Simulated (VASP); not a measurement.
# Band structure of ZrBr

Two layers of ZrBr, with a = 3.503 Å in the plane. The bands below were computed with PBEsol in VASP (a plane-wave cutoff of 300 eV and 9 × 9 × 1 k-points). Dots are the computed points. Zero is the Fermi level.

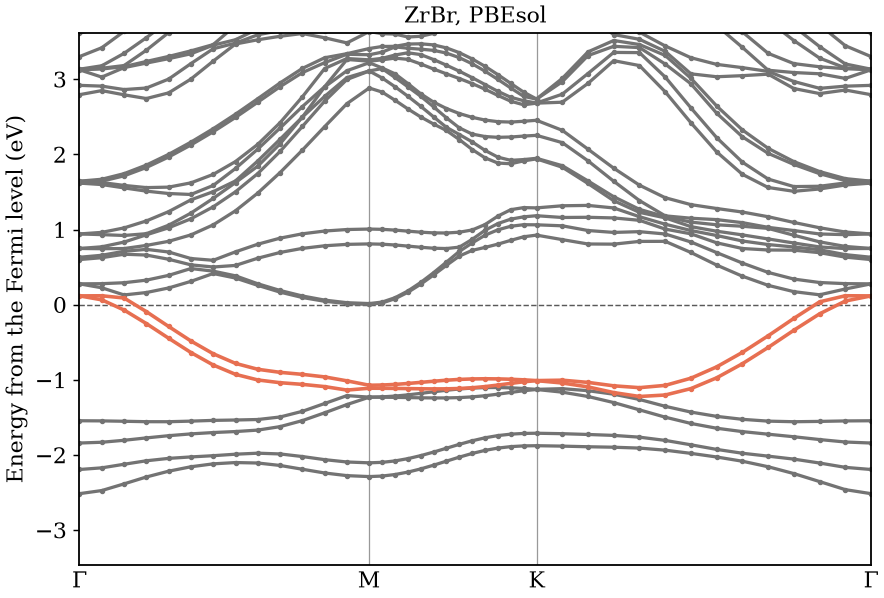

There is no gap: two bands pass through the Fermi level on the path. The lowest of them runs from −1.22 eV between K and Γ (about 31 % of the way from K) to 0.12 eV at Γ. Another, higher up, runs from −1.10 eV between K and Γ (about 31 % of the way from K) to 0.12 eV between Γ and K (about 8 % of the way from Γ). The run leaves out spin–orbit coupling, which splits some of these bands by up to a few tenths of an eV.

The run (VASP, SCF, bands and DOS, PBEsol, ZrBr, 8 atoms, k-mesh 9×9×1, cutoff 300 eV) took 67 s on 2 MPI ranks of Intel Xeon 6975P-C (Granite Rapids), shared host.
